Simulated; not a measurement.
# How NMR lines of MgCr₂O₄ move with temperature

MgCr₂O₄ in the orthorhombic space group Cmcm. Each Cr ion has spin 3/2; the little of its spin density that sits at the other nuclei shifts their NMR lines. That density was computed with PBEsol (U = 3.7 eV on Cr), relaxed atoms and all moments parallel, and scaled down to the polarisation that a field gives above the ordering temperature, as S(S + 1)/(T − θ), with θ set to zero, which leaves the size of the shifts rough.

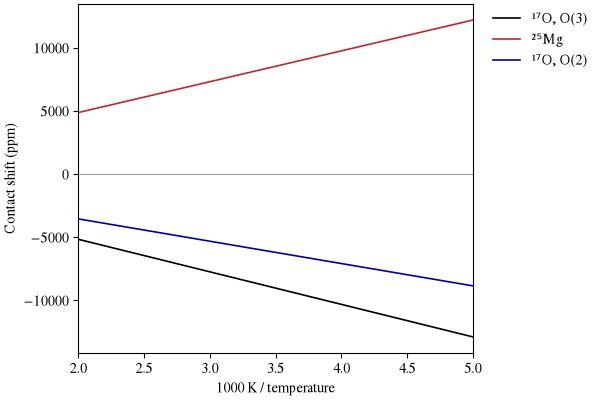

Of the nuclei drawn, O(3) shifts most, from −11700 ppm at 220 K to −5370 ppm at 480 K. Nearest Cr atoms: four at 2.03 Å from O(3); two at 1.95 Å from O(2). Against 1/T the curves are straight lines through the origin, as θ = 0 makes them obey Curie's law; couplings between the moments would shift them. Where the shift is negative, as on O(3) and O(2), the spin density at the nucleus points against the moments. Ordinary chemical shifts hardly change with temperature, so such a plot tells the two apart. Orbital shifts and those from an anisotropic g aren't included. NMR of MgCr₂O₄ has been measured on another structure (Fd3̄m).

Cost of the run (SCF and fields at the nuclei, PBEsol+U, spin-polarised, MgCr2O4, 14 atoms, k-mesh 7×7×2, cutoff 420 eV): 22 s of wall time on 4 threads of Arm Neoverse V1, shared host.
